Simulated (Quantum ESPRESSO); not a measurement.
## Band extrema and thermoelectric coefficients of Rb2Te

How do electrons and holes move in Rb2Te? Find the band edges, their curvature and the transport coefficients against doping.

Method: DFT LDA, scalar-relativistic, plane waves, GBRV ultrasoft pseudopotentials, in Quantum ESPRESSO 7.5.

### Step 1. The starting structure

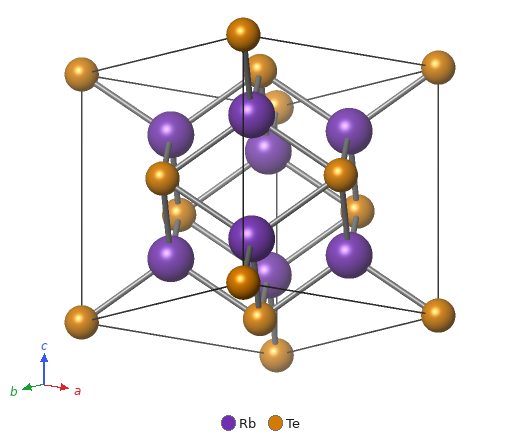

The cell as given, from a free direction (rubidium purple, tellurium orange). This picture shows the conventional cell, with its axes. Some periodic images of atoms are drawn too.

### Step 2. A first look on a coarse mesh

A coarse mesh with broad smearing shows cheaply whether there is a gap and how far the cell is from rest. The later settings follow from it.

The input, probe.in:

```
 &control
    calculation='scf',
    prefix='x',
    outdir='./tmp',
    pseudo_dir='./pseudo',
    tprnfor=.true.,
    tstress=.true.,
    verbosity='high',
 /
 &system
    ibrav=0,
    nat=3,
    ntyp=2,
    ecutwfc=40.0,
    ecutrho=240.0,
    occupations='smearing',
    smearing='gaussian',
    degauss=0.01,
 /
 &electrons
    conv_thr=1.0d-07,
    mixing_beta=0.7,
    electron_maxstep=100,
 /
ATOMIC_SPECIES
 Rb     85.4678  Rb.upf
 Te    127.6000  Te.upf
CELL_PARAMETERS angstrom
     0.000000000    4.281104000    4.281104000
     4.281104000    0.000000000    4.281104000
     4.281104000    4.281104000    0.000000000
ATOMIC_POSITIONS crystal
 Rb     0.250000000   0.250000000   0.250000000
 Rb     0.750000000   0.750000000   0.750000000
 Te     0.000000000   0.000000000   0.000000000
K_POINTS automatic
 4 4 4 0 0 0
```

On the command line:

```
$ OMP_NUM_THREADS=1 mpirun -n 4 pw.x -nk 4 -in probe.in > probe.out
```

Output:

```text
Program PWSCF v.7.5

     This program is part of the open-source Quantum ESPRESSO suite
     for quantum simulation of materials; please cite
         "P. Giannozzi et al., J. Phys.:Condens. Matter 21 395502 (2009);
         "P. Giannozzi et al., J. Phys.:Condens. Matter 29 465901 (2017);
         "P. Giannozzi et al., J. Chem. Phys. 152 154105 (2020);
     in publications or presentations arising from this work. More details at

     Message from routine setup:
     using ibrav=0 with symmetry is DISCOURAGED, use correct ibrav instead

     G-vector sticks info
     --------------------
     sticks:   dense  smooth     PW     G-vecs:    dense   smooth      PW
     Sum        2161    1429    421                66299    36085    5577

     Using Slab Decomposition

     bravais-lattice index     =            0
     lattice parameter (alat)  =      11.4411  a.u.
     unit-cell volume          =    1058.9951 (a.u.)^3
     number of atoms/cell      =            3
     number of atomic types    =            2
     number of electrons       =        24.00
     number of Kohn-Sham states=           16
     kinetic-energy cutoff     =      40.0000  Ry
     charge density cutoff     =     240.0000  Ry
     scf convergence threshold =      1.0E-07
     mixing beta               =       0.7000
     number of iterations used =            8  plain     mixing
     Exchange-correlation= SLA  PZ   NOGX NOGC
                           (   1   1   0   0   0   0   0)

     celldm(1)=  11.441149  celldm(2)=   0.000000  celldm(3)=   0.000000
     celldm(4)=   0.000000  celldm(5)=   0.000000  celldm(6)=   0.000000

     crystal axes: (cart. coord. in units of alat)
               a(1) = (   0.000000   0.707107   0.707107 )
               a(2) = (   0.707107   0.000000   0.707107 )
               a(3) = (   0.707107   0.707107   0.000000 )

     reciprocal axes: (cart. coord. in units 2 pi/alat)
               b(1) = ( -0.707107  0.707107  0.707107 )
               b(2) = (  0.707107 -0.707107  0.707107 )
               b(3) = (  0.707107  0.707107 -0.707107 )

     PseudoPot. # 1 for Rb read from file:
     ./pseudo/Rb.upf
     Pseudo is Ultrasoft + core correction, Zval =  9.0
     Using radial grid of  881 points,  6 beta functions with:
                l(1) =   0
                l(2) =   0
                l(3) =   1
                l(4) =   1
                l(5) =   2
                l(6) =   2
     Q(r) pseudized with  8 coefficients,  rinner =    1.900   1.900   1.900
                                                       1.900   1.900

     PseudoPot. # 2 for Te read from file:
     ./pseudo/Te.upf
     Pseudo is Ultrasoft + core correction, Zval =  6.0
     Using radial grid of  891 points,  5 beta functions with:
                l(1) =   0
                l(2) =   0
                l(3) =   1
                l(4) =   1
                l(5) =   2
     Q(r) pseudized with  6 coefficients,  rinner =    1.800   1.800   1.800
                                                       1.800   1.800

     atomic species   valence    mass     pseudopotential
     Rb                9.00    85.46780     Rb( 1.00)
     Te                6.00   127.60000     Te( 1.00)

     48 Sym. Ops., with inversion, found

                                    s                        frac. trans.

      isym =  1     identity

 cryst.   s( 1) = (     1          0          0      )
                  (     0          1          0      )
                  (     0          0          1      )

 cart.    s( 1) = (  1.0000000 -0.0000000  0.0000000 )
                  ( -0.0000000  1.0000000  0.0000000 )
                  ( -0.0000000  0.0000000  1.0000000 )

      isym =  2     180 deg rotation - cart. axis [0,0,1]

 cryst.   s( 2) = (     0          1         -1      )
                  (     1          0         -1      )
                  (     0          0         -1      )

 cart.    s( 2) = ( -1.0000000  0.0000000  0.0000000 )
                  (  0.0000000 -1.0000000  0.0000000 )
                  (  0.0000000 -0.0000000  1.0000000 )

      isym =  3     180 deg rotation - cart. axis [0,1,0]

 cryst.   s( 3) = (     0         -1          1      )
                  (     0         -1          0      )
                  (     1         -1          0      )

 cart.    s( 3) = ( -1.0000000 -0.0000000 -0.0000000 )
                  (  0.0000000  1.0000000 -0.0000000 )
                  (  0.0000000  0.0000000 -1.0000000 )

      isym =  4     180 deg rotation - cart. axis [1,0,0]

 cryst.   s( 4) = (    -1          0          0      )
                  (    -1          0          1      )
                  (    -1          1          0      )

 cart.    s( 4) = (  1.0000000  0.0000000 -0.0000000 )
                  ( -0.0000000 -1.0000000 -0.0000000 )
                  ( -0.0000000 -0.0000000 -1.0000000 )

      isym =  5     180 deg rotation - cart. axis [1,1,0]

 cryst.   s( 5) = (    -1          0          1      )
[...]
cart.    s( 5) = ( -0.0000000  1.0000000 -0.0000000 )
[...]
isym =  6     180 deg rotation - cart. axis [1,-1,0]

 cryst.   s( 6) = (     0         -1          0      )
[...]
cart.    s( 6) = (  0.0000000 -1.0000000 -0.0000000 )
[...]
isym =  7      90 deg rotation - cart. axis [0,0,-1]

 cryst.   s( 7) = (     0          1          0      )
[...]
cart.    s( 7) = (  0.0000000  1.0000000  0.0000000 )
[...]
isym =  8      90 deg rotation - cart. axis [0,0,1]

 cryst.   s( 8) = (     1          0         -1      )
[...]
cart.    s( 8) = ( -0.0000000 -1.0000000  0.0000000 )
[...]
isym =  9     180 deg rotation - cart. axis [1,0,1]

 cryst.   s( 9) = (    -1          1          0      )
[...]
cart.    s( 9) = (  0.0000000  0.0000000  1.0000000 )
[...]
isym = 10     180 deg rotation - cart. axis [-1,0,1]

 cryst.   s(10) = (     0          0         -1      )
[...]
cart.    s(10) = ( -0.0000000  0.0000000 -1.0000000 )
[...]
isym = 11      90 deg rotation - cart. axis [0,1,0]

 cryst.   s(11) = (     0          0          1      )
[...]
cart.    s(11) = ( -0.0000000 -0.0000000  1.0000000 )
[...]
isym = 12      90 deg rotation - cart. axis [0,-1,0]

 cryst.   s(12) = (     1         -1          0      )
[...]
cart.    s(12) = (  0.0000000 -0.0000000 -1.0000000 )
[...]
End of self-consistent calculation

          k = 0.0000 0.0000 0.0000 (  4573 PWs)   bands (ev):

   -24.4244 -24.3872  -8.6171  -8.6171  -8.6171  -8.4336  -8.4336  -8.4336
    -6.6819   1.7527   1.7527   1.7527   3.6044   6.1902   6.1902   8.1661

     occupation numbers
     1.0000   1.0000   1.0000   1.0000   1.0000   1.0000   1.0000   1.0000
     1.0000   1.0000   1.0000   1.0000   0.0000   0.0000   0.0000   0.0000

          k = 0.1768 0.1768-0.1768 (  4537 PWs)   bands (ev):

   -24.4188 -24.3925  -8.6143  -8.5934  -8.5934  -8.5102  -8.4634  -8.4634
    -6.5776   1.4572   1.8149   1.8149   4.5714   6.2908   6.2909   7.0877

     occupation numbers
     1.0000   1.0000   1.0000   1.0000   1.0000   1.0000   1.0000   1.0000
     1.0000   1.0000   1.0000   1.0000   0.0000   0.0000   0.0000   0.0000

          k =-0.3536-0.3536 0.3536 (  4512 PWs)   bands (ev):

   -24.4055 -24.4055  -8.6442  -8.5444  -8.5365  -8.5365  -8.5265  -8.5265
    -6.4848   1.3365   1.8785   1.8785   5.4880   5.9040   6.4919   6.4921

     occupation numbers
     1.0000   1.0000   1.0000   1.0000   1.0000   1.0000   1.0000   1.0000
     1.0000   1.0000   1.0000   1.0000   0.0000   0.0000   0.0000   0.0000

          k = 0.3536 0.0000 0.0000 (  4552 PWs)   bands (ev):

   -24.4180 -24.3932  -8.6411  -8.6411  -8.6340  -8.5010  -8.4188  -8.4188
    -6.5506   1.3412   1.8575   1.8575   4.8713   5.7870   6.5709   6.7470

     occupation numbers
     1.0000   1.0000   1.0000   1.0000   1.0000   1.0000   1.0000   1.0000
     1.0000   1.0000   1.0000   1.0000   0.0000   0.0000   0.0000   0.0000

          k =-0.1768-0.5303 0.5303 (  4514 PWs)   bands (ev):

[...]
occupation numbers
[...]
k = 0.0000-0.3536 0.3536 (  4514 PWs)   bands (ev):

[...]
occupation numbers
[...]
k =-0.7071 0.0000 0.0000 (  4488 PWs)   bands (ev):

   -24.4115 -24.3991  -8.8090  -8.6646  -8.6646  -8.4042  -8.4042  -8.3803
    -6.4436   1.1585   1.9568   1.9568   4.7912   5.7049   7.1722   7.3648

     occupation numbers
     1.0000   1.0000   1.0000   1.0000   1.0000   1.0000   1.0000   1.0000
     1.0000   1.0000   1.0000   1.0000   0.0000   0.0000   0.0000   0.0000

          k =-0.7071 0.3536 0.0000 (  4540 PWs)   bands (ev):

   -24.4053 -24.4053  -8.7921  -8.6833  -8.5374  -8.5374  -8.3935  -8.3911
    -6.4414   1.5349   1.5349   1.9468   4.9611   6.3249   6.3249   7.2071

     occupation numbers
     1.0000   1.0000   1.0000   1.0000   1.0000   1.0000   1.0000   1.0000
     1.0000   1.0000   1.0000   1.0000   0.0000   0.0000   0.0000   0.0000

     the Fermi energy is     2.9057 ev

!    total energy              =    -133.28681185 Ry
     estimated scf accuracy    <          9.5E-09 Ry
     smearing contrib. (-TS)   =      -0.00000000 Ry
     internal energy E=F+TS    =    -133.28681185 Ry

     The total energy is F=E-TS. E is the sum of the following terms:
     one-electron contribution =     -41.33430285 Ry
     hartree contribution      =      26.26192700 Ry
     xc contribution           =     -40.49256602 Ry
     ewald contribution        =     -77.72186998 Ry

     convergence has been achieved in   7 iterations

     negative rho (up, down):  1.272E-01 0.000E+00

     Forces acting on atoms (cartesian axes, Ry/au):

     atom    1 type  1   force =     0.00000000   -0.00000000   -0.00000000
     atom    2 type  1   force =    -0.00000000    0.00000000    0.00000000
     atom    3 type  2   force =    -0.00000000   -0.00000000   -0.00000000
     The non-local contrib.  to forces
     atom    1 type  1   force =    -0.00000000    0.00000000   -0.00000000
     atom    2 type  1   force =     0.00000000    0.00000000    0.00000000
     atom    3 type  2   force =    -0.00000000    0.00000000    0.00000000
     The ionic contribution  to forces
     atom    1 type  1   force =    -0.00000000    0.00000000   -0.00000000
     atom    2 type  1   force =     0.00000000   -0.00000000   -0.00000000
     atom    3 type  2   force =    -0.00000000   -0.00000000   -0.00000000
     The local contribution  to forces
     atom    1 type  1   force =     0.00000000    0.00000000    0.00000000
     atom    2 type  1   force =     0.00000000    0.00000000    0.00000000
     atom    3 type  2   force =    -0.00000000    0.00000000    0.00000000
     The core correction contribution to forces
     atom    1 type  1   force =    -0.00000000    0.00000000    0.00000000
     atom    2 type  1   force =    -0.00000000   -0.00000000   -0.00000000
     atom    3 type  2   force =    -0.00000000    0.00000000    0.00000000
     The Hubbard contrib.    to forces
     atom    1 type  1   force =     0.00000000    0.00000000    0.00000000
     atom    2 type  1   force =     0.00000000    0.00000000    0.00000000
     atom    3 type  2   force =     0.00000000    0.00000000    0.00000000
     The SCF correction term to forces
     atom    1 type  1   force =     0.00000000   -0.00000000   -0.00000000
     atom    2 type  1   force =     0.00000000   -0.00000000   -0.00000000
     atom    3 type  2   force =     0.00000000   -0.00000000   -0.00000000

     Total force =     0.000000     Total SCF correction =     0.000000

     Computing stress (Cartesian axis) and pressure

     negative rho (up, down):  1.272E-01 0.000E+00
          total   stress  (Ry/bohr**3)                   (kbar)     P=      -12.70
  -0.00008635  -0.00000000   0.00000000          -12.70       -0.00        0.00
  -0.00000000  -0.00008635   0.00000000           -0.00      -12.70        0.00
   0.00000000   0.00000000  -0.00008635            0.00        0.00      -12.70

     kinetic stress (kbar)   3534.72      0.00      0.00
                                0.00   3534.72     -0.00
                                0.00     -0.00   3534.72

     local   stress (kbar)  -1306.54     -0.00      0.00
                               -0.00  -1306.54      0.00
                                0.00      0.00  -1306.54

     nonloc. stress (kbar)   1333.71      0.00      0.00
                                0.00   1333.71      0.00
                                0.00      0.00   1333.71

     hartree stress (kbar)   1216.02      0.00      0.00
                                0.00   1216.02      0.00
                                0.00      0.00   1216.02

     exc-cor stress (kbar)   1996.91      0.00      0.00
                                0.00   1996.91      0.00
                                0.00      0.00   1996.91

     corecor stress (kbar)  -3188.72     -0.00     -0.00
                               -0.00  -3188.72     -0.00
                               -0.00     -0.00  -3188.72

     ewald   stress (kbar)  -3598.78      0.00      0.00
                                0.00  -3598.78      0.00
                                0.00      0.00  -3598.78

     hubbard stress (kbar)      0.00      0.00      0.00
                                0.00      0.00      0.00
                                0.00      0.00      0.00

     DFT-D   stress (kbar)      0.00      0.00      0.00
[...]
XDM     stress (kbar)      0.00      0.00      0.00
[...]
dft-nl  stress (kbar)      0.00      0.00      0.00
                                0.00      0.00      0.00
                                0.00      0.00      0.00

     TS-vdW  stress (kbar)      0.00      0.00      0.00
                                0.00      0.00      0.00
                                0.00      0.00      0.00

     MDB     stress (kbar)      0.00      0.00      0.00
                                0.00      0.00      0.00
                                0.00      0.00      0.00

     3D-RISM stress (kbar)      0.00      0.00      0.00
                                0.00      0.00      0.00
                                0.00      0.00      0.00

     Writing all to output data dir ./tmp/x.save/ :
     XML data file, charge density, pseudopotentials, collected wavefunctions

   JOB DONE.
```

Run time: 6.6 s. Hardware: 4 MPI ranks of Intel Xeon Platinum 8488C (Sapphire Rapids), shared host; peak memory 0.16 GiB.

Numbers from this step:

```
free energy                  : -1813.4595 eV
energy per atom              : -604.4865 eV
volume per atom              : 52.31 Å³
pressure                     : -1.27 GPa
gap on the ground-state mesh : 1.648 eV
```

The cell starts stretched (-1.3 GPa), and the mesh shows a gap of 1.65 eV.

(Part 1 of 5 ends here.)

[Launcher and loader lines and one remark on files are left out of these logs.]

[Logs are printed without paths, hosts, clocks, repeated set-up lines and the standing remarks that a program may print on its own settings, such as how far it seeks lower states.]

[Hosts, paths, dates, database ids (printed as entryN), source tags and the programs' standing remarks are cut or masked in the printed files.]
